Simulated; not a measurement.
Single-point calculation of C₅H₁₅SbSi

- system: C₅H₁₅SbSi, SMILES C[CH2][Sb]([SiH3])[CH](C)C
- method: RKS r2SCAN/STO-3G

Some settings of this run were made unusual or wrong on purpose. The geometry comes from this level: PBE0-D4/def2-TZVP.

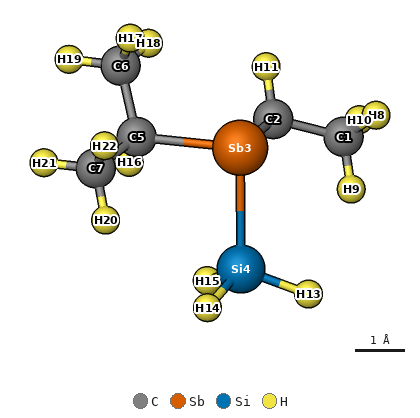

*The input geometry (ball-and-stick view, seen at a tilt; atoms are numbered from 1 in the order of the input). Sticks mark near contacts.*

### The input
```yaml
crystal:
  periodic: [false, false, false]
  atoms:
    - {symbol: C, position_ang: [-0.754252, -3.076698, -0.394127]}
    - {symbol: C, position_ang: [-0.549640, -1.642324, -0.847036]}
    - {symbol: Sb, position_ang: [0.957207, -0.583510, 0.317962]}
    - {symbol: Si, position_ang: [-0.534772, -0.470494, 2.405481]}
    - {symbol: C, position_ang: [0.369307, 1.413975, -0.367348]}
    - {symbol: C, position_ang: [0.730617, 1.575237, -1.833407]}
    - {symbol: C, position_ang: [1.011294, 2.484296, 0.496367]}
    - {symbol: H, position_ang: [0.176830, -3.648393, -0.432231]}
    - {symbol: H, position_ang: [-1.124734, -3.128144, 0.632936]}
    - {symbol: H, position_ang: [-1.480818, -3.593013, -1.028989]}
    - {symbol: H, position_ang: [-0.204836, -1.607765, -1.883383]}
    - {symbol: H, position_ang: [-1.476579, -1.067027, -0.788817]}
    - {symbol: H, position_ang: [-0.671781, -1.809176, 3.042902]}
    - {symbol: H, position_ang: [0.036861, 0.459168, 3.418664]}
    - {symbol: H, position_ang: [-1.899628, 0.014623, 2.046922]}
    - {symbol: H, position_ang: [-0.718325, 1.452127, -0.253307]}
    - {symbol: H, position_ang: [1.810118, 1.484642, -1.989810]}
    - {symbol: H, position_ang: [0.238346, 0.832225, -2.465556]}
    - {symbol: H, position_ang: [0.431293, 2.565238, -2.197347]}
    - {symbol: H, position_ang: [0.719187, 2.400787, 1.546165]}
    - {symbol: H, position_ang: [0.721564, 3.483603, 0.151287]}
    - {symbol: H, position_ang: [2.103441, 2.430626, 0.451377]}
basis:
  gaussian: {orbitals: STO-3G, final_grid: {core_spheres: 1, valence_spheres: 1, degree: 5}}
hamiltonian: {xc: {name: r2SCAN}}
```

Machine: 4 CPU threads, shared host.

Run as:
```bash
dft run in.yaml --threads 4 --pin off --events-out ev --progress --plain --max-ram 66560MiB --backend cpu
```

### What the program printed
```
Functional definition: r2SCAN
  name "r2SCAN"
  cite "Furness, Kaplan, Ning, Perdew & Sun, J. Phys. Chem. Lett. 11, 8208 (2020) doi:10.1021/acs.jpclett.0c02405"
  cite "Furness, Kaplan, Ning, Perdew & Sun, J. Phys. Chem. Lett. 11, 9248 (2020) doi:10.1021/acs.jpclett.0c03077"
  parent r2scan
  parameter k0 = 0.174
  parameter k1 = 0.065
  parameter a1 = 4.9479
  exchange = r2scan_x(k0 = k0, k1 = k1, a1 = a1)
  correlation = r2scan_c
946 factors; integrals over basis functions are off by at most 4.5e-5 eV
mean field evaluation 1: about -183318.9633 eV, gradient 1.6e1 eV
mean field evaluation 2: about -183318.9756 eV, gradient 1.5e1 eV
mean field evaluation 4: about -183319.8311 eV, gradient 5.0e-1 eV
mean field evaluation 8: about -183243.6392 eV, gradient 1.5e0 eV
mean field -183243.64611774 eV, -6734.0797878226 hartree, gradient 8.3e-5 eV, S^2 0.000000; 0 other end points of the search recorded, 0 dependent functions left out
reference -183243.64611795 eV, -6734.0797878301 hartree; 55, 55 occupied and 21, 21 virtual orbitals, 946 factors
Total energy: -183243.64611795 eV, -6734.0797878301 hartree
```

### What the run reported

```csv
quantity,value
outcome,converged
total energy,−183243.6461 eV
SCF solution under orbital rotations,stable
wall time,0.86 s (CPU time 2.3 s)
peak memory,0.13 GiB
```

A setting was made wrong on purpose: grid. The program still converged, but the numbers can't be taken as results for the intended system.

Hardware used: 4 threads of AMD EPYC 7R13. The machine was shared, and the program was a development build.
